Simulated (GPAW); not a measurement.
# NaHF2 (R-3m): the Na K absorption edge, part 2 of 3

Aim: the near-edge shape at the Na K edge of NaHF2 (R-3m), and what the core hole does to it.

GPAW 26.7.0; X-ray absorption from dipole matrix elements to empty bands, plane-wave PAW LDA.

So far. Step 2 (The field without a hole): The mesh shows a gap of 6.60 eV, so the hole is first treated in a charged cell, without the excited electron. Step 3 (Spectrum without a core hole, Na atom 1): Main maxima below 24 eV (height): 7.7 eV (1.13), 12.8 eV (3.05) and 20.6 eV (1.03). A K edge sees empty p states on the absorber.

**5. Spectrum with FCH, Na atom 1**

The holes are 6.1 Å apart. In GPAW the data set carries the hole's charge, so charge=0 means a charged cell and charge=-1 a neutral one. The excited electron is left out and a uniform background balances the charge. After the field has converged, empty bands are computed with the density fixed and the dipole matrix elements are summed.

xas.py reads:

```python
import numpy as np
from ase import Atoms
from ase.parallel import parprint, paropen
from gpaw import GPAW, PW, FermiDirac, Mixer, MixerDif, setup_paths
from gpaw.test import gen
setup_paths.insert(0, '.')
gen('Na', name='fch1s', xcname='LDA', corehole=(1, 0, 1), write_xml=True)
from gpaw.mpi import world
world.barrier()

atoms = Atoms('Na4F8H4',
    cell=[[3.474, -2.00571484, 4.58333333],
     [-3.474, -2.00571484, 4.58333333],
     [0, -4.01142967, -4.58333333]],
    scaled_positions=[[0, 0, 0],
     [0.5, 0.5, 0],
     [0, 0.5, 0.5],
     [0.5, 0, 0.5],
     [0.5824, 0.5824, 0.4176],
     [0.0824, 0.0824, 0.4176],
     [0.5824, 0.0824, 0.9176],
     [0.0824, 0.5824, 0.9176],
     [0.4176, 0.4176, 0.5824],
     [0.9176, 0.9176, 0.5824],
     [0.4176, 0.9176, 0.0824],
     [0.9176, 0.4176, 0.0824],
     [0.5, 0.5, 0.5],
     [0, 0, 0.5],
     [0.5, 0, 0],
     [0, 0.5, 0]],
    pbc=True)
atoms.calc = calc = GPAW(legacy_gpaw=True, mode=PW(500, force_complex_dtype=True), xc='LDA', setups={0: 'fch1s'},
    kpts={'size': (3, 3, 3), 'gamma': True}, occupations=FermiDirac(0.02),
    charge=0, mixer=Mixer(0.1, 5, 50), maxiter=150,
    convergence={'density': 0.0001, 'eigenstates': 1e-6}, txt='scf.txt')
energy = atoms.get_potential_energy() + calc.get_reference_energy()
ef = calc.get_fermi_level()
out = dict(energy=energy, fermi=ef, forces=atoms.get_forces().tolist())
parprint(f'all-electron energy {energy:.4f} eV, Fermi level {ef:.4f} eV')
ev = np.array([[calc.get_eigenvalues(k, s) for k in range(len(calc.get_ibz_k_points()))] for s in range(calc.get_number_of_spins())])
out['homo'], out['lumo'], out['counts'] = ev[ev < ef].max(), ev[ev > ef].min(), sorted(set((ev < ef).sum((0, 2)).tolist()))
out['filled'] = (ev[:, 0] < ef).sum(1).tolist()

from ase.units import Ha
from gpaw.xas import dipole_matrix_elements
nb = int(calc.get_number_of_electrons() / 2) + 117
top, nb = nb, nb + 8 + nb // 12
nscf = calc.fixed_density(kpts={'size': (4, 4, 4), 'gamma': True}, nbands=nb,
    convergence={'bands': top, 'eigenstates': 5e-3}, maxiter=60, txt='nscf.txt')
cell = atoms.cell.array
ops = [cell.T @ U.T @ np.linalg.inv(cell.T) for U in nscf.wfs.kd.symmetry.op_scc]
filled = [44]  # bands filled in the ground state, by spin
E = np.arange(-6, 34, 0.1)
fwhm = np.interp(E, [4, 25], [0.9, 3.5])
Y, X, zero, highest = 0, 0, 1e9, 1e9
for spin in range(nscf.get_number_of_spins()):
    wfs = nscf.wfs
    mine = wfs.bd.get_slice()  # this rank's bands
    A = dipole_matrix_elements(wfs.setups[0])
    eps = np.zeros((wfs.kd.nibzkpts, nb))
    d = np.zeros((3, A.shape[1], wfs.kd.nibzkpts, nb), complex)
    for kpt in wfs.kpt_u:
        if kpt.s == spin and 0 in kpt.P_ani:
            eps[kpt.k, mine] = kpt.eps_n * Ha
            d[:, :, kpt.k, mine] = (kpt.weight * wfs.nspins / 2) ** 0.5 * np.inner(A, kpt.P_ani[0])
    world.sum(eps)
    world.sum(d)
    T = np.einsum('amkn,bmkn->abkn', d, d.conj()).real
    T = sum(np.einsum('ai,ijkn,bj->abkn', R, T, R) for R in ops) / len(ops)
    empty = np.ones_like(eps, bool) & (np.arange(nb) >= filled[spin])
    zero, highest = min(zero, eps[empty].min()), min(highest, eps[:, top - 1].min())
    lines = [(eps, T, empty)] if spin == 0 else lines + [(eps, T, empty)]
for eps, T, empty in lines:
    f = np.einsum('aakn->akn', T).reshape(3, -1)
    x = eps.ravel() - zero
    w = np.interp(x, E, fwhm) / 2.35482
    g = np.exp(-0.5 * ((E[:, None] - x) / w) ** 2) / (w * (2 * np.pi) ** 0.5)
    Y = Y + (f * empty.ravel()) @ g.T
    X = X + (f * ~empty.ravel()) @ g.T
out.update(E=E.round(2).tolist(), xas=Y.tolist(), xes=X.tolist(), zero=zero, valid=highest - zero, nk=len(eps), nb=nb)
for i in range(0, len(E), 10):
    parprint(f'{E[i]:7.2f}', *(f'{v:10.3e}' for v in Y[:, i]))
import json
with paropen('out.json', 'w') as f:
    json.dump(out, f)
```

Launch:

```
> OMP_NUM_THREADS=1 mpirun -n 4 gpaw python xas.py
```

Numbers of over 12 decimals in the logs are rounded to 6 here.

The log of the run:

```text
Input parameters:
  convergence: {density: 0.0001,
                eigenstates: 1e-06}
  kpts: {gamma: True,
         size: (3, 3, 3)}
  maxiter: 150
  mixer: {backend: pulay,
          beta: 0.1,
          method: separate,
          nmaxold: 5,
          weight: 50}
  mode: {ecut: 500.0,
         force_complex_dtype: True,
         name: pw}
  occupations: {fixmagmom: False,
                name: fermi-dirac,
                width: 0.02}
  setups: {0: fch1s}

Initialize ...

[... PAW data sets ...]

Reference energy: -38151.311868  # eV

Spin-paired calculation

[... convergence settings ...]
Symmetries present (total): 4
  [... symmetry matrices ...]

27 k-points: 3 x 3 x 3 Monkhorst-Pack grid
10 k-points in the irreducible part of the Brillouin zone
       k-points in crystal coordinates                weights
   0:     0.00000000    0.00000000    0.00000000          1/27
   1:     0.00000000    0.00000000    0.33333333          2/27
   2:     0.33333333   -0.33333333    0.00000000          2/27
   3:     0.33333333   -0.33333333    0.33333333          4/27
   4:     0.33333333    0.00000000   -0.33333333          4/27
   5:     0.33333333    0.00000000    0.00000000          4/27
   6:     0.33333333    0.00000000    0.33333333          4/27
   7:     0.33333333    0.33333333   -0.33333333          2/27
   8:     0.33333333    0.33333333    0.00000000          2/27
   9:     0.33333333    0.33333333    0.33333333          2/27

Wave functions: Plane wave expansion
  Cutoff energy: 500.000 eV
  Number of coefficients (min, max): 4841, 4877
  Pulay-stress correction: 0.000000 eV/Ang^3 (de/decut=0.000000)
  Using FFTW library
  Wavefunction extrapolation:
    Improved wavefunction reuse through dual PAW basis

Occupation numbers: Fermi-Dirac:
  width: 0.0200  # eV

Eigensolver
   Davidson(niter=2)

Densities:
  Coarse grid: 32*32*32 grid
  Fine grid: 64*64*64 grid
  Total Charge: 1.000000

Density mixing:
  Method: separate
  Backend: pulay
  Linear mixing parameter: 0.1
  old densities: 5
  Width of damping distribution: 1.1
  Damping of long wavelength oscillations: 50

[... Hamiltonian set-up ...]
Number of atoms: 16
Number of atomic orbitals: 64
Number of bands in calculation: 57
Number of valence electrons: 88
Bands to converge: occupied

... initialized

Initializing position-dependent things.

Density initialized from atomic densities
Creating initial wave functions:
  57 bands from LCAO basis set

         F       F
              Na
           F

          H F     H
            H
               Na
            F
         Na   F  Na

        F     H F

Atomic positions and initial magnetic moments

Positions:
   0 Na     0.000000    0.000000    0.000000    ( 0.0000,  0.0000,  0.0000)
   1 Na     0.000000   -2.005715    4.583333    ( 0.0000,  0.0000,  0.0000)
   2 Na    -1.737000   -3.008572    0.000000    ( 0.0000,  0.0000,  0.0000)
   3 Na     1.737000   -3.008572    0.000000    ( 0.0000,  0.0000,  0.0000)
   4 F      0.000000   -4.011430    3.424667    ( 0.0000,  0.0000,  0.0000)
   5 F     -0.000000   -2.005715   -1.158667    ( 0.0000,  0.0000,  0.0000)
   6 F      1.737000   -5.014287   -1.158667    ( 0.0000,  0.0000,  0.0000)
[...]
13 H      0.000000   -2.005715   -2.291667    ( 0.0000,  0.0000,  0.0000)
  14 H      1.737000   -1.002857    2.291667    ( 0.0000,  0.0000,  0.0000)
  15 H     -1.737000   -1.002857    2.291667    ( 0.0000,  0.0000,  0.0000)

Unit cell:
           periodic     x           y           z      points  spacing
  1. axis:    yes    3.474000   -2.005715    4.583333    32     0.1723
  2. axis:    yes   -3.474000   -2.005715    4.583333    32     0.1723
  3. axis:    yes    0.000000   -4.011430   -4.583333    32     0.1723

  Lengths:   6.090855   6.090855   6.090855
  Angles:  110.448874 110.448874  69.551126

Effective grid spacing dv^(1/3) = 0.1802

iter:   1   -85.644262
iter:   2   -84.567052   -1.40  -1.24
iter:   3   -83.353519   -1.14  -1.32
iter:   4   -83.415380   -1.76  -1.52
iter:   5   -83.290791   -1.94  -1.87
iter:   6   -83.290561   -3.66  -2.69
iter:   7   -83.287257c  -4.10  -2.69
iter:   8   -83.288260c  -3.58  -3.07
iter:   9   -83.286887c  -3.80  -3.05
iter:  10   -83.286785c  -5.66  -3.58
iter:  11   -83.286788c  -5.50  -4.01c
iter:  12   -83.286773c  -6.15c -4.00c

Converged after 12 iterations.

Dipole moment: (0.000000, -0.000000, 0.000000) |e|*Ang

Energy contributions relative to reference atoms: (reference = -38151.311868)

Kinetic:        +57.431809
Potential:      -74.103797
External:        +0.000000
XC:             -68.205396
Entropy (-ST):   -0.000000
Local:           +1.590612
SIC:             +0.000000
--------------------------
Free energy:    -83.286773
Extrapolated:   -83.286773

Showing only first 2 kpts
 Kpt  Band  Eigenvalues  Occupancy
  0    42     -3.12073    2.00000
  0    43     -3.12073    2.00000
  0    44      2.33115    0.00000
  0    45      6.59463    0.00000

  1    42     -3.12040    2.00000
  1    43     -3.12037    2.00000
  1    44      3.04481    0.00000
[...]
Fermi level: -1.48581

Gap: 5.397 eV
Transition (v -> c):
  (s=0, k=7, n=43, [0.33, 0.33, -0.33]) -> (s=0, k=0, n=44, [0.00, 0.00, 0.00])
Direct/indirect transitions are different
Direct gap: 5.452 eV
Transition at: (s=0, k=0, n=43, [0.00, 0.00, 0.00])

Forces in eV/Ang:
  0 Na    0.00000    0.00000    0.00000
  1 Na    0.00000    0.00000    0.00000
  2 Na    0.00000    0.00000    0.00000
  3 Na    0.00000    0.00000    0.00000
  4 F     0.00000    0.00004    0.53967
  5 F     0.00000    0.95055    0.85565
  6 F     0.82322   -0.47527    0.85566
[...]
13 H     0.00000    0.00000    0.00000
 14 H    -0.00000    0.00000   -0.00000
 15 H     0.00000    0.00000    0.00000
Scalar-relativistic atomic LDA calculation for Na (Sodium, Z=11)
Core hole in 1s state (1s occupation: 1.0)
450 radial gridpoints.
|------------------------------------------------|
|------------------------------------------------|
[... the atom generator's iteration count ...]

Energy contributions:
-------------------------
Kinetic:     +121.598735
XC:           -10.904363
Potential:   -232.518379
-------------------------
Total:       -121.824006

state      eigenvalue         ekin         rmax
-----------------------------------------------
1s^1.0 :   -41.898740    58.420191        0.092
2s^2.0 :    -3.051968     8.014323        0.573
2p^6.0 :    -2.078988     7.713186        0.480
3s^1.0 :    -0.412699     0.870779        2.410
3p^0.0 :    -0.267113     0.628259        2.891
-----------------------------------------------
(units: Bohr and Hartree)

Generating PAW setup
Kinetic energy of the core from tauc = 74.568592
Cutoffs:
rc(s)=2.270
rc(p)=2.300
rc(d)=2.340
rc(vbar)=2.330
rc(comp)=2.230
rc(nct)=2.340

Kinetic energy of the core states: 74.448837
Charge: 1.0
Core electrons: 3.0
Valence electrons: 7.0
Pseudo-core charge: 0.075315
Shape function alpha=2.011
Pseudo-electron charge 1.446913
state    eigenvalue         norm
--------------------------------
3s(1) :    -0.412699     1.033249
*s    :     0.587301
2p(6) :    -2.078988     0.056391
3p(0) :    -0.267113     0.997619
*d    :     0.000000
--------------------------------

Diagonalizing with gridspacing h=0.050

state   all-electron     PAW
-------------------------------
3s:      -0.412699    -0.412767
2p:      -2.078988    -2.079210
*d:                   -0.106617
*f:                   -0.023408
-------------------------------
all-electron energy -38234.5986 eV, Fermi level -1.4858 eV
[...]
31.00  4.748e-06  4.748e-06  4.469e-06
  32.00  4.905e-06  4.905e-06  4.085e-06
  33.00  4.895e-06  4.895e-06  4.067e-06
```

The job ended after 1.8 min (4 MPI ranks of Intel Xeon Platinum 8488C (Sapphire Rapids), shared host; peak memory 0.43 GiB).

The Na K spectrum, Na atom 1, full core hole (charged cell) (energy from the lowest empty level; intensity scaled to a mean of 1 over the first 20 eV; polarised curves are means over the symmetry-equivalent atoms):

```
E (eV)  isotropic  ε ⊥ c  ε ∥ c
  -2.0       0.00   0.00   0.00
  -0.5       0.00   0.00   0.00
   1.0       0.05   0.03   0.08
   2.5       0.54   0.30   1.03
   4.0       1.67   1.65   1.69
   5.5       1.53   1.78   1.03
   7.0       1.78   1.80   1.74
   8.5       1.28   1.21   1.40
  10.0       1.47   1.58   1.26
  11.5       1.89   2.28   1.12
  13.0       0.95   0.90   1.07
  14.5       0.47   0.38   0.66
  16.0       0.41   0.38   0.47
  17.5       0.48   0.48   0.46
  19.0       0.59   0.61   0.55
  20.5       0.61   0.60   0.63
  22.0       0.55   0.52   0.62
  23.5       0.43   0.38   0.53
  25.0       0.34   0.26   0.49
  26.5       0.30   0.23   0.46
  28.0       0.33   0.25   0.47
  29.5       0.38   0.33   0.46
  31.0       0.39   0.40   0.38
```

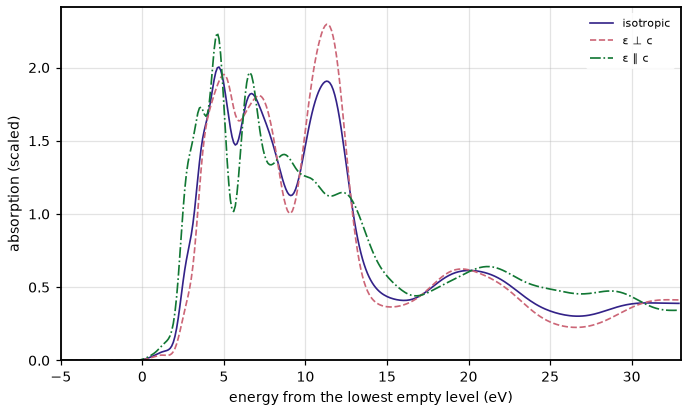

The Na K edge, Na atom 1, full core hole (charged cell): main maxima at 4.7, 6.7 and 11.3 eV.

Main maxima below 24 eV (height): 4.7 eV (2.00), 6.7 eV (1.82), 11.3 eV (1.91) and 20.0 eV (0.61). 

The hole costs E(hole) − E(ground) = 1074.20 eV, and the lowest empty level of the hole cell on the spectrum's mesh lies at 2.33 eV, which puts the zero at 1076.53 eV. One term is added: -11.92 eV, since the hole is spin-paired here and a spin-polarised one costs that much less in the free atom (computed apart). The photon energy is then 1064.61 eV. The tabulated edge of the element is 1070.8 eV. The functional and the charged cell's background leave an error in such absolute values: in the free atom LDA prices this hole 5.9 eV below PBE (computed apart), and PBE is itself good to a few eV.

**6. Excitation energy, Na atom 1**

With the excited electron kept in the cell the system stays neutral, and the energy difference is an excitation energy by itself. In a small cell that electron takes up a good share of the lowest empty band, or all of one, which shifts the value from the true onset.

Changed against the first core-hole run: core hole to XCH, with the smearing that suits a partly filled band.

scf.py reads:

```python
import numpy as np
from ase import Atoms
from ase.parallel import parprint, paropen
from gpaw import GPAW, PW, FermiDirac, Mixer, MixerDif, setup_paths
from gpaw.test import gen
setup_paths.insert(0, '.')
gen('Na', name='fch1s', xcname='LDA', corehole=(1, 0, 1), write_xml=True)
from gpaw.mpi import world
world.barrier()

atoms = Atoms('Na4F8H4',
    cell=[[3.474, -2.00571484, 4.58333333],
     [-3.474, -2.00571484, 4.58333333],
     [0, -4.01142967, -4.58333333]],
    scaled_positions=[[0, 0, 0],
     [0.5, 0.5, 0],
     [0, 0.5, 0.5],
     [0.5, 0, 0.5],
     [0.5824, 0.5824, 0.4176],
     [0.0824, 0.0824, 0.4176],
     [0.5824, 0.0824, 0.9176],
     [0.0824, 0.5824, 0.9176],
     [0.4176, 0.4176, 0.5824],
     [0.9176, 0.9176, 0.5824],
     [0.4176, 0.9176, 0.0824],
     [0.9176, 0.4176, 0.0824],
     [0.5, 0.5, 0.5],
     [0, 0, 0.5],
     [0.5, 0, 0],
     [0, 0.5, 0]],
    pbc=True)
atoms.calc = calc = GPAW(legacy_gpaw=True, mode=PW(500, force_complex_dtype=True), xc='LDA', setups={0: 'fch1s'},
    kpts={'size': (3, 3, 3), 'gamma': True}, occupations=FermiDirac(0.04),
    charge=-1, mixer=Mixer(0.1, 5, 50), maxiter=150,
    convergence={'density': 0.0001, 'eigenstates': 1e-6}, txt='scf.txt')
energy = atoms.get_potential_energy() + calc.get_reference_energy()
ef = calc.get_fermi_level()
out = dict(energy=energy, fermi=ef, forces=atoms.get_forces().tolist())
parprint(f'all-electron energy {energy:.4f} eV, Fermi level {ef:.4f} eV')
ev = np.array([[calc.get_eigenvalues(k, s) for k in range(len(calc.get_ibz_k_points()))] for s in range(calc.get_number_of_spins())])
out['homo'], out['lumo'], out['counts'] = ev[ev < ef].max(), ev[ev > ef].min(), sorted(set((ev < ef).sum((0, 2)).tolist()))
out['filled'] = (ev[:, 0] < ef).sum(1).tolist()
import json
with paropen('out.json', 'w') as f:
    json.dump(out, f)
```

Launch:

```
> OMP_NUM_THREADS=1 mpirun -n 4 gpaw python scf.py
```

The log of the run:

```text
Input parameters:
  charge: -1
  convergence: {density: 0.0001,
                eigenstates: 1e-06}
  kpts: {gamma: True,
         size: (3, 3, 3)}
  maxiter: 150
  mixer: {backend: pulay,
          beta: 0.1,
          method: separate,
          nmaxold: 5,
          weight: 50}
  mode: {ecut: 500.0,
         force_complex_dtype: True,
         name: pw}
  occupations: {fixmagmom: False,
[...]
3s(1) :    -0.412699     1.033249
*s    :     0.587301
2p(6) :    -2.078988     0.056391
3p(0) :    -0.267113     0.997619
*d    :     0.000000
--------------------------------

Diagonalizing with gridspacing h=0.050

state   all-electron     PAW
-------------------------------
3s:      -0.412699    -0.412767
2p:      -2.078988    -2.079210
*d:                   -0.106617
*f:                   -0.023408
-------------------------------
all-electron energy -38231.4718 eV, Fermi level 3.3893 eV
[key lines of the parts left out:]
Converged after 13 iterations.
Dipole moment: (0.000000, -0.000000, 0.000000) |e|*Ang
Free energy:    -80.165566
Fermi level: 3.38927
```

It took 24 s on 4 MPI ranks; peak memory 0.24 GiB; 96 s of CPU time.

The total-energy difference is 1077.33 eV. With the free-atom term of -11.92 eV for this edge, the photon energy is 1065.40 eV.

**7. Spectrum with HCH, Na atom 1**

The holes are 6.1 Å apart. The data set carries half a charge, which charge=0 leaves uncompensated but for the background. Half a hole is Slater's transition state, a compromise that weakens the attraction. After the field has converged, empty bands are computed with the density fixed and the dipole matrix elements are summed.

Changed against the first core-hole run: core hole from full to half.

xas.py, as its differences from that of step 5:

```diff
@@ -6,3 +6,3 @@
 setup_paths.insert(0, '.')
-gen('Na', name='fch1s', xcname='LDA', corehole=(1, 0, 1), write_xml=True)
+gen('Na', name='hch1s', xcname='LDA', corehole=(1, 0, 0.5), write_xml=True)
 from gpaw.mpi import world
@@ -31,3 +31,3 @@
     pbc=True)
-atoms.calc = calc = GPAW(legacy_gpaw=True, mode=PW(500, force_complex_dtype=True), xc='LDA', setups={0: 'fch1s'},
+atoms.calc = calc = GPAW(legacy_gpaw=True, mode=PW(500, force_complex_dtype=True), xc='LDA', setups={0: 'hch1s'},
     kpts={'size': (3, 3, 3), 'gamma': True}, occupations=FermiDirac(0.02),
```

Launch:

```
> OMP_NUM_THREADS=1 mpirun -n 4 gpaw python xas.py
```

The log of the run:

```text
Input parameters:
  convergence: {density: 0.0001,
                eigenstates: 1e-06}
  kpts: {gamma: True,
         size: (3, 3, 3)}
  maxiter: 150
  mixer: {backend: pulay,
          beta: 0.1,
          method: separate,
          nmaxold: 5,
          weight: 50}
  mode: {ecut: 500.0,
         force_complex_dtype: True,
         name: pw}
  occupations: {fixmagmom: False,
                name: fermi-dirac,
[...]
*d    :     0.000000
--------------------------------

Diagonalizing with gridspacing h=0.050

state   all-electron     PAW
-------------------------------
3s:      -0.241617    -0.241654
2p:      -1.532724    -1.532972
*d:                   -0.027516
*f:                    0.022670
-------------------------------
all-electron energy -38784.9849 eV, Fermi level -1.6309 eV
[...]
32.00  5.182e-06  5.182e-06  4.566e-06
  33.00  5.187e-06  5.187e-06  4.485e-06
[key lines of the parts left out:]
Converged after 12 iterations.
Dipole moment: (0.000000, -0.000000, 0.000000) |e|*Ang
Free energy:    -77.784420
Fermi level: -1.63093
```

It took 77 s on 4 MPI ranks; peak memory 0.43 GiB; 5.1 min of CPU time.

```
E (eV)  first run  this run
  -2.0       0.00      0.00
  -1.0       0.00      0.00
   0.0       0.01      0.00
   1.0       0.05      0.05
   2.0       0.16      0.19
   3.0       0.86      0.41
   4.0       1.67      0.83
   5.0       1.88      1.12
   6.0       1.56      1.12
   7.0       1.78      1.45
   8.0       1.48      1.41
   9.0       1.13      1.10
  10.0       1.47      1.28
  11.0       1.88      2.05
  12.0       1.71      2.67
  13.0       0.95      1.77
  14.0       0.55      0.88
  15.0       0.44      0.61
  16.0       0.41      0.57
  17.0       0.44      0.59
  18.0       0.52      0.67
  19.0       0.59      0.76
  20.0       0.61      0.80
  21.0       0.60      0.77
  22.0       0.55      0.70
  23.0       0.47      0.60
  24.0       0.39      0.51
  25.0       0.34      0.45
  26.0       0.31      0.41
  27.0       0.30      0.39
  28.0       0.33      0.39
  29.0       0.36      0.41
  30.0       0.39      0.42
  31.0       0.39      0.42
  32.0       0.39      0.42
```

Against the first run the r.m.s. difference is 37 %. Another feature, at 12.0 eV (2.67), becomes the highest below 16 eV; the one at 4.7 eV (2.00) is now at 5.1 eV (1.13).

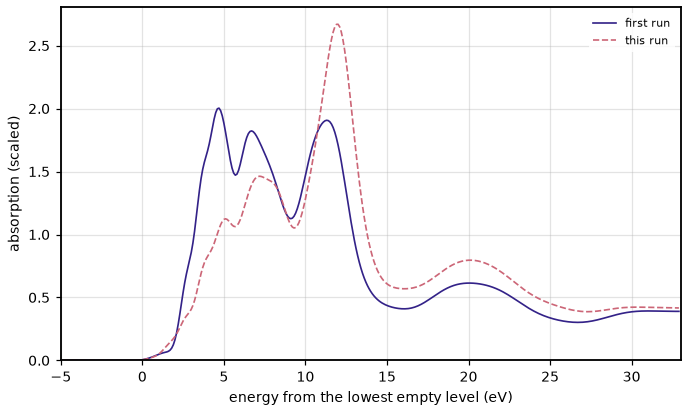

The effect of the change (core hole from full to half).

(Continued in part 3 of 3.)

[Banner, clock and machine lines of the logs are left out without a mark of their own.]

[Logs are printed without paths, hosts, clocks, repeated set-up lines and the standing remarks that a program may print on its own settings, such as how far it seeks lower states.]

[Hosts, paths, dates, database ids (printed as entryN), source tags and the programs' standing remarks are cut or masked in the printed files.]

[Lists of maxima count a maximum above −3 eV only where it reaches 4 % of the highest in the window and stands out from its surroundings by 2 % of it (1.5 % where it reaches 55 %); shoulders and weaker maxima are passed over, and of the rest the first, up to two pre-edge ones and the few strongest are named.]
